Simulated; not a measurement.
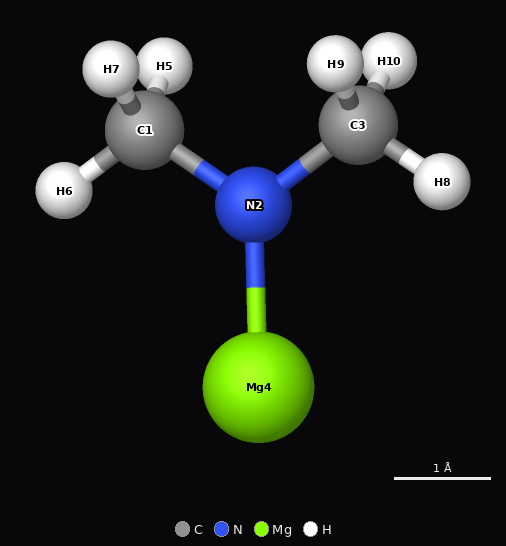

The starting structure (ball-and-stick view, seen at a tilt; atoms are numbered from 1 in the order of the input). Sticks mark near contacts.

**Molecular dynamics, with input and output: C2H6MgN**

- system: C2H6MgN, multiplicity 2
- method: UKS PBE-d3bjatm/def2-SVP

The geometry comes from this level: PBE0-D4/def2-TZVP. Figures and captions count atoms from 1; the log counts them from 0 in places.

The program's output:
```
Functional definition: PBE
  name "PBE"
  cite "Perdew, Burke & Ernzerhof, Phys. Rev. Lett. 77, 3865 (1996) doi:10.1103/PhysRevLett.77.3865"
  parent pbe
  parameter kappa = 0.804
  parameter beta = 0.06672455060314922
  exchange = pbe_x(kappa = kappa, mu = beta*pi^2/3)
  correlation = pbe_c(beta = beta)
1015 factors; their error is unknown
mean field evaluation 1: about -9078.4774 eV, gradient 5.1e1 eV
mean field evaluation 2: about -8891.8893 eV, gradient 1.5e2 eV
mean field evaluation 4: about -9082.7181 eV, gradient 3.8e1 eV
mean field evaluation 8: about -9092.5641 eV, gradient 9.5e-2 eV
mean field evaluation 16: about -9092.5018 eV, gradient 1.8e-4 eV
mean field -9092.50178559 eV, -334.1432775012 hartree, gradient 4.2e-5 eV, S^2 0.752542; 3 other end points of the search recorded, 0 dependent functions left out
the calculation of the forces begins
reference -9092.50183275 eV, -334.1432792344 hartree; 19, 18 occupied and 71, 72 virtual orbitals, 1015 factors
md step     0: t =     0.00 fs  T =   270.0 K  F+E_penalty+E_count = -9092.70927620 eV  E_kin = 0.349002 eV  (60 SCF iters)
these checks for a lower state are left out or cut short: starts, cluster_reference, orbital_swaps, neighbouring_geometries, increment
1015 factors; their error is unknown
mean field evaluation 32: about -9092.4807 eV, gradient 1.4e-4 eV
mean field -9092.48071218 eV, -334.1425030679 hartree, gradient 2.0e-5 eV, S^2 0.752493; 0 other end points of the search recorded, 0 dependent functions left out
[... from here on the field's lines of each further geometry are left out, up to the last ...]
md step     1: t =     1.00 fs  T =   261.8 K  F+E_penalty+E_count = -9092.68775738 eV  E_kin = 0.338427 eV  (30 SCF iters, 3 dispersion substeps)
md step     2: t =     2.00 fs  T =   189.2 K  F+E_penalty+E_count = -9092.59786482 eV  E_kin = 0.244591 eV  (32 SCF iters, 3 dispersion substeps)
md step     3: t =     3.00 fs  T =   132.1 K  F+E_penalty+E_count = -9092.51983802 eV  E_kin = 0.170734 eV  (33 SCF iters, 3 dispersion substeps)
md step     4: t =     4.00 fs  T =   123.2 K  F+E_penalty+E_count = -9092.48623942 eV  E_kin = 0.159299 eV  (32 SCF iters, 3 dispersion substeps)
md step     5: t =     5.00 fs  T =   123.8 K  F+E_penalty+E_count = -9092.49392013 eV  E_kin = 0.160054 eV  (32 SCF iters, 3 dispersion substeps)
md step     6: t =     6.00 fs  T =   129.0 K  F+E_penalty+E_count = -9092.52500772 eV  E_kin = 0.166706 eV  (30 SCF iters, 3 dispersion substeps)
md step     7: t =     7.00 fs  T =   145.5 K  F+E_penalty+E_count = -9092.54483568 eV  E_kin = 0.188047 eV  (32 SCF iters, 3 dispersion substeps)
md step     8: t =     8.00 fs  T =   127.3 K  F+E_penalty+E_count = -9092.53224203 eV  E_kin = 0.164560 eV  (32 SCF iters, 3 dispersion substeps)
md step     9: t =     9.00 fs  T =   119.6 K  F+E_penalty+E_count = -9092.51924417 eV  E_kin = 0.154606 eV  (32 SCF iters, 3 dispersion substeps)
md step    10: t =    10.00 fs  T =   141.5 K  F+E_penalty+E_count = -9092.55654999 eV  E_kin = 0.182847 eV  (32 SCF iters, 3 dispersion substeps)
md step    11: t =    11.00 fs  T =   207.8 K  F+E_penalty+E_count = -9092.62925083 eV  E_kin = 0.268640 eV  (32 SCF iters, 3 dispersion substeps)
md step    12: t =    12.00 fs  T =   247.2 K  F+E_penalty+E_count = -9092.66976369 eV  E_kin = 0.319532 eV  (34 SCF iters, 3 dispersion substeps)
md step    13: t =    13.00 fs  T =   261.8 K  F+E_penalty+E_count = -9092.65831458 eV  E_kin = 0.338450 eV  (32 SCF iters, 3 dispersion substeps)
md step    14: t =    14.00 fs  T =   231.2 K  F+E_penalty+E_count = -9092.61514398 eV  E_kin = 0.298785 eV  (31 SCF iters, 3 dispersion substeps)
md step    15: t =    15.00 fs  T =   188.6 K  F+E_penalty+E_count = -9092.56221694 eV  E_kin = 0.243815 eV  (32 SCF iters, 3 dispersion substeps)
md step    16: t =    16.00 fs  T =   157.3 K  F+E_penalty+E_count = -9092.51711933 eV  E_kin = 0.203312 eV  (32 SCF iters, 3 dispersion substeps)
md step    17: t =    17.00 fs  T =   152.4 K  F+E_penalty+E_count = -9092.50295351 eV  E_kin = 0.196962 eV  (32 SCF iters, 3 dispersion substeps)
md step    18: t =    18.00 fs  T =   173.7 K  F+E_penalty+E_count = -9092.52284027 eV  E_kin = 0.224536 eV  (32 SCF iters, 3 dispersion substeps)
md step    19: t =    19.00 fs  T =   209.0 K  F+E_penalty+E_count = -9092.54397678 eV  E_kin = 0.270147 eV  (31 SCF iters, 3 dispersion substeps)
the calculation of the forces begins
reference -9092.32551766 eV, -334.1367997746 hartree; 19, 18 occupied and 71, 72 virtual orbitals, 1015 factors
1015 factors; their error is unknown
mean field evaluation 192: about -9092.0569 eV, gradient 1.8e0 eV
mean field -9092.32547098 eV, -334.1367980589 hartree, gradient 2.8e-5 eV, S^2 0.752538; 4 other end points of the search recorded, 0 dependent functions left out
the calculation of the forces begins
reference -9092.32551766 eV, -334.1367997746 hartree; 19, 18 occupied and 71, 72 virtual orbitals, 1015 factors
md step    20: t =    20.00 fs  T =   208.4 K  F+E_penalty+E_count = -9092.53117306 eV  E_kin = 0.269402 eV  (56 SCF iters, 3 dispersion substeps)
```

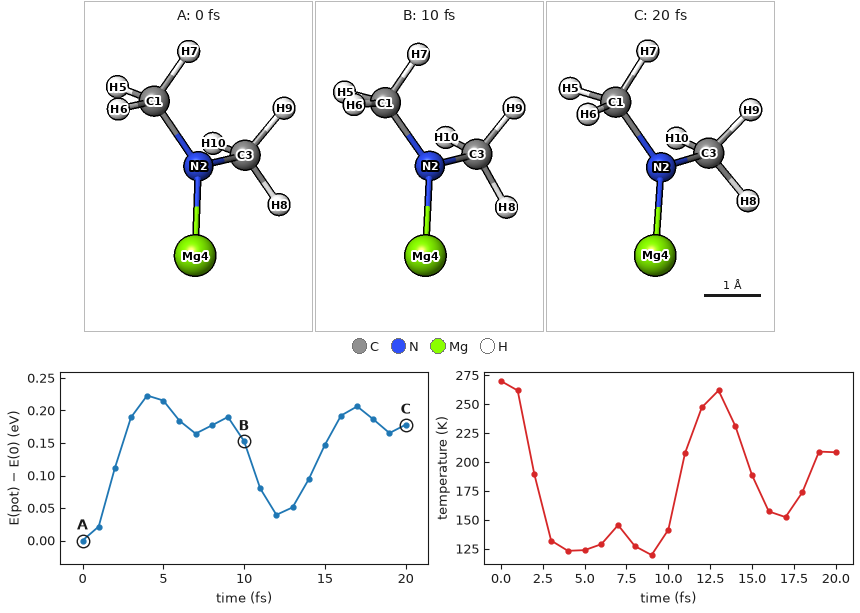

Frames of the molecular dynamics (ball-and-stick, seen at a tilt) above the curves, on which the letters mark them. The trajectory kept here has 21 frames over 20 fs. The temperature starts at 270 K, ranges from 120 to 270 K and averages 198 K over the second half. The potential energy ends 0.178 eV above its first value. After an unweighted best fit of the last frame on the first, the root-mean-square displacement is 0.13 Å.

```
Total energy: -9092.53121974 eV, -334.1443591865 hartree
Atom 0 at    -0.497664     1.134526    -0.145737 Å, force     0.725139    -0.837127    -1.129322 eV/Å
Atom 1 at    -0.418479    -0.317762    -0.276383 Å, force     1.085705    -0.024670     0.477037 eV/Å
Atom 2 at     0.827549    -0.822684     0.305186 Å, force     0.069964    -1.171471    -0.679322 eV/Å
Atom 3 at    -1.865775    -1.309933    -1.082834 Å, force    -0.075162    -0.176256    -0.065741 eV/Å
Atom 4 at     0.218630     1.732969    -0.782029 Å, force    -0.024296    -0.384605    -0.217799 eV/Å
Atom 5 at    -1.496976     1.412049    -0.472943 Å, force    -0.744867     0.732134     0.155499 eV/Å
Atom 6 at    -0.229884     1.475384     0.848934 Å, force    -0.337200     0.319407     1.176124 eV/Å
Atom 7 at     0.984060    -1.963896     0.274961 Å, force    -0.498403     0.936228    -0.533493 eV/Å
Atom 8 at     0.899504    -0.675176     1.390917 Å, force     0.019300     0.632419     0.667066 eV/Å
Atom 9 at     1.750073    -0.383393    -0.171516 Å, force    -0.220180    -0.026059     0.149952 eV/Å
Dipole moment:    -0.160397    -0.118091    -0.068468 e Å
```

Trajectory as extended XYZ (Å, eV, eV/Å), 10 of the 21 frames kept, from step=0 to step=20:
```
10
Properties=species:S:1:pos:R:3:forces:R:3 step=0 time_fs=0.0 energy=-9092.70928 temperature=270.0
C    -0.4239    1.1101   -0.1284   -0.0812  -0.2453  -0.0638
N    -0.4330   -0.3207   -0.2572    0.0778   0.0556   0.0456
C     0.7537   -0.8962    0.3122   -0.2360   0.0183  -0.1217
Mg   -1.8376   -1.3259   -1.0795   -0.3558  -0.2545  -0.2079
H     0.4388    1.5741   -0.6382    0.4228   0.2568  -0.2323
H    -1.3272    1.5571   -0.5606   -0.4461   0.2503  -0.2110
H    -0.3764    1.4384    0.9249    0.0353   0.1923   0.5103
H     0.7541   -1.9887    0.2181    0.0247  -0.5517  -0.0348
H     0.8595   -0.6671    1.3873    0.0855   0.1069   0.5291
H     1.6751   -0.5321   -0.1757    0.4731   0.1711  -0.2135
10
Properties=species:S:1:pos:R:3:forces:R:3 step=2 time_fs=2.0 energy=-9092.59786 temperature=189.2
C    -0.4258    1.0967   -0.1338   -0.7313   1.3706   0.9221
N    -0.4275   -0.3204   -0.2556   -0.2145  -0.0518  -0.0513
C     0.7538   -0.8922    0.3135    0.2196   1.4584   0.9123
Mg   -1.8389   -1.3261   -1.0801   -0.3337  -0.2147  -0.1831
H     0.4265    1.5648   -0.6968    0.0170   0.1363   0.2790
H    -1.3716    1.6000   -0.5320    0.5841  -0.5266   0.1490
H    -0.3839    1.4536    0.9919    0.2092  -0.3494  -1.3328
H     0.7622   -1.9514    0.1668    0.0404  -1.5472   0.1680
H     0.8644   -0.6128    1.4287   -0.0360  -0.4751  -0.7637
H     1.6858   -0.5235   -0.1713    0.2452   0.1994  -0.0995
10
Properties=species:S:1:pos:R:3:forces:R:3 step=4 time_fs=4.0 energy=-9092.48624 temperature=123.2
C    -0.4321    1.0893   -0.1376   -0.7294   2.0488   1.0447
N    -0.4219   -0.3196   -0.2523   -0.4617  -0.1924  -0.2092
C     0.7563   -0.8847    0.3158    0.7557   0.6413   0.7560
Mg   -1.8403   -1.3254   -1.0803   -0.2766  -0.1828  -0.1488
H     0.4087    1.5643   -0.7420   -0.2458   0.0370   0.6224
H    -1.3967    1.6214   -0.4982    0.8394  -0.8541   0.1371
H    -0.3870    1.4488    1.0106    0.3409  -0.4111  -1.7185
H     0.7665   -1.9727    0.1183    0.1030  -0.2993   0.5547
H     0.8662   -0.5756    1.4444   -0.0715  -0.8041  -1.1301
H     1.7107   -0.5030   -0.1645   -0.2540   0.0167   0.0917
10
Properties=species:S:1:pos:R:3:forces:R:3 step=7 time_fs=7.0 energy=-9092.54484 temperature=145.5
C    -0.4464    1.0875   -0.1388    0.3186   1.3441  -0.0215
N    -0.4136   -0.3176   -0.2517   -0.8163  -0.5674  -0.5236
C     0.7655   -0.8714    0.3185    0.6523  -0.9453  -0.5010
Mg   -1.8438   -1.3265   -1.0809   -0.1285  -0.1225  -0.0796
H     0.3796    1.5655   -0.7649   -0.2794   0.0828   0.6239
H    -1.3857    1.6003   -0.4407   -0.2550  -0.3735  -0.4418
H    -0.3852    1.4170    0.9316    0.5465   0.1536   0.0493
H     0.7755   -2.0066    0.0817    0.2003   1.1368   0.8821
H     0.8527   -0.5788    1.4018    0.0476  -0.6371   0.0686
H     1.7261   -0.4683   -0.1341   -0.2860  -0.0715  -0.0564
10
Properties=species:S:1:pos:R:3:forces:R:3 step=9 time_fs=9.0 energy=-9092.51924 temperature=119.6
C    -0.4551    1.0934   -0.1396    0.5294   0.1911  -1.0969
N    -0.4115   -0.3161   -0.2541   -0.8788  -0.6446  -0.6315
C     0.7735   -0.8646    0.3162    0.3249  -0.8657  -1.2687
Mg   -1.8468   -1.3267   -1.0812   -0.0661  -0.0890  -0.0518
H     0.3465    1.5724   -0.7532    0.1655   0.3094   0.1515
H    -1.3837    1.5789   -0.4213   -0.9985   0.0356  -0.6828
H    -0.3681    1.4045    0.8753    0.6275   0.6791   1.8753
H     0.7895   -1.9834    0.0952    0.2305   0.7270   0.6598
H     0.8384   -0.6042    1.3690    0.1542  -0.2867   1.2316
H     1.7237   -0.4407   -0.1176   -0.0885  -0.0564  -0.1864
10
Properties=species:S:1:pos:R:3:forces:R:3 step=11 time_fs=11.0 energy=-9092.62925 temperature=207.8
C    -0.4616    1.1005   -0.1429   -0.3411   0.1654  -0.5478
N    -0.4127   -0.3149   -0.2575   -0.6290  -0.6005  -0.5255
C     0.7835   -0.8602    0.3109    0.0180   0.6052  -0.6037
Mg   -1.8504   -1.3261   -1.0815   -0.0523  -0.0723  -0.0449
H     0.3206    1.5894   -0.7432    0.4803   0.4500  -0.2674
H    -1.4245    1.5637   -0.4319   -0.2826  -0.1536  -0.3267
H    -0.3355    1.4168    0.8807    0.3694   0.5167   1.3633
H     0.8182   -1.9339    0.1326    0.1986  -0.7607   0.1379
H     0.8276   -0.6331    1.3787    0.1956  -0.1198   0.9658
H     1.7192   -0.4143   -0.1165    0.0430  -0.0303  -0.1511
10
Properties=species:S:1:pos:R:3:forces:R:3 step=13 time_fs=13.0 energy=-9092.65832 temperature=261.8
C    -0.4693    1.1078   -0.1498   -0.6328   0.7529   0.7804
N    -0.4150   -0.3131   -0.2624   -0.2196  -0.4695  -0.2982
C     0.7913   -0.8535    0.3034   -0.1688   1.7562   0.9235
Mg   -1.8534   -1.3239   -1.0810   -0.0790  -0.0897  -0.0585
H     0.3088    1.6271   -0.7454    0.2395   0.2214  -0.2618
H    -1.4791    1.5390   -0.4543    0.6491  -0.3055   0.1265
H    -0.2895    1.4489    0.9272   -0.1770  -0.0785  -0.4817
H     0.8625   -1.9066    0.1846    0.0903  -1.7612  -0.3004
H     0.8212   -0.6600    1.4263    0.2139  -0.0284  -0.4341
H     1.7154   -0.3953   -0.1293    0.0844   0.0023   0.0043
10
Properties=species:S:1:pos:R:3:forces:R:3 step=16 time_fs=16.0 energy=-9092.51712 temperature=157.3
C    -0.4842    1.1157   -0.1567    0.2516   1.0861   1.3039
N    -0.4169   -0.3111   -0.2723    0.4750  -0.3529   0.1102
C     0.8061   -0.8369    0.2987   -0.2635  -0.6395   1.4550
Mg   -1.8585   -1.3180   -1.0822   -0.0980  -0.1441  -0.0706
H     0.2900    1.6915   -0.7639   -0.3433  -0.3588   0.0667
H    -1.5145    1.4777   -0.4820    0.7249   0.0347   0.3966
H    -0.2323    1.4883    0.9681   -0.7802  -0.5385  -1.6941
H     0.9293   -1.9622    0.2429   -0.3052   0.5408  -0.4566
H     0.8308   -0.6964    1.4625    0.1876   0.2955  -1.2262
H     1.7202   -0.3845   -0.1491    0.1511   0.0767   0.1150
10
Properties=species:S:1:pos:R:3:forces:R:3 step=18 time_fs=18.0 energy=-9092.52284 temperature=173.7
C    -0.4922    1.1228   -0.1527    0.8620   0.4940   0.6678
N    -0.4194   -0.3143   -0.2754    0.8756  -0.2188   0.3351
C     0.8165   -0.8278    0.3004   -0.0490  -1.5288   0.6916
Mg   -1.8614   -1.3137   -1.0834   -0.1065  -0.1835  -0.0807
H     0.2628    1.7197   -0.7729   -0.3581  -0.5203   0.0431
H    -1.5056    1.4379   -0.4835    0.0043   0.4418   0.3000
H    -0.2208    1.4892    0.9253   -0.7993  -0.3670  -0.9866
H     0.9640   -1.9882    0.2717   -0.4929   1.3528  -0.5620
H     0.8603   -0.6999    1.4345    0.0972   0.5101  -0.5727
H     1.7344   -0.3844   -0.1638   -0.0334   0.0195   0.1644
10
Properties=species:S:1:pos:R:3:forces:R:3 step=20 time_fs=20.0 energy=-9092.53117 temperature=208.4
C    -0.4977    1.1345   -0.1457    0.7251  -0.8371  -1.1293
N    -0.4185   -0.3178   -0.2764    1.0857  -0.0247   0.4770
C     0.8275   -0.8227    0.3052    0.0700  -1.1715  -0.6793
Mg   -1.8658   -1.3099   -1.0828   -0.0752  -0.1763  -0.0657
H     0.2186    1.7330   -0.7820   -0.0243  -0.3846  -0.2178
H    -1.4970    1.4120   -0.4729   -0.7449   0.7321   0.1555
H    -0.2299    1.4754    0.8489   -0.3372   0.3194   1.1761
H     0.9841   -1.9639    0.2750   -0.4984   0.9362  -0.5335
H     0.8995   -0.6752    1.3909    0.0193   0.6324   0.6671
H     1.7501   -0.3834   -0.1715   -0.2202  -0.0261   0.1500
```

This output came from the following input.

The input:
```yaml
crystal:
  periodic: [false, false, false]
  atoms:
    - {symbol: C, position_ang: [-0.423915, 1.110110, -0.128382]}
    - {symbol: N, position_ang: [-0.433048, -0.320711, -0.257221]}
    - {symbol: C, position_ang: [0.753749, -0.896187, 0.312235]}
    - {symbol: Mg, position_ang: [-1.837645, -1.325913, -1.079504]}
    - {symbol: H, position_ang: [0.438794, 1.574070, -0.638249]}
    - {symbol: H, position_ang: [-1.327179, 1.557054, -0.560623]}
    - {symbol: H, position_ang: [-0.376413, 1.438373, 0.924929]}
    - {symbol: H, position_ang: [0.754114, -1.988718, 0.218113]}
    - {symbol: H, position_ang: [0.859469, -0.667069, 1.387319]}
    - {symbol: H, position_ang: [1.675074, -0.532111, -0.175717]}
basis:
  gaussian: {orbitals: def2-SVP}
magnetization: {spin_polarized: true, initial_magnetization: 1}
hamiltonian: {xc: {name: PBE}, dispersion: d3bjatm}
md: {timestep: 1 fs, n_steps: 20, ensemble: nvt_langevin, temperature: 300, initial_velocities: maxwell_boltzmann, friction: 0.01, seed: 711}
```

Launched with:
```bash
dft run in.yaml --threads 4 --pin off --events-out ev --progress --plain --max-ram 10444MiB
```

Results in brief:

| quantity | value |
| --- | --- |
| outcome | finished |
| mean temperature over the second half | 198 K |
| trajectory | 20 steps, 20 fs |
| ensemble | nvt_langevin |
| temperature in the input | 300 K |
| time step | 1 fs |
| potential energy (last step) | −9092.5312 eV |
| mean-field energy (last step) | −9092.3255 eV |
| dispersion energy (last step) | −0.2057 eV |
| ⟨S²⟩ (last step) | 0.753 |
| SCF solution under orbital rotations (last step) | stable |
| largest force (length of the vector) (last step) | 1.582 eV/Å |
| dipole moment (last step) | 1.01 D |
| hardware | 4 threads of Arm Neoverse V1, 23 GiB of memory available, shared host |
| wall time | 31 s (CPU time 1.9 min) |
| peak memory | 0.4 GiB |

So short a trajectory is not equilibrated. The logged temperature at the start can lie below the typed one, since it is counted over all degrees of freedom. The temperature stays far from the 300 K of the thermostat over the second half: the run isn't equilibrated.
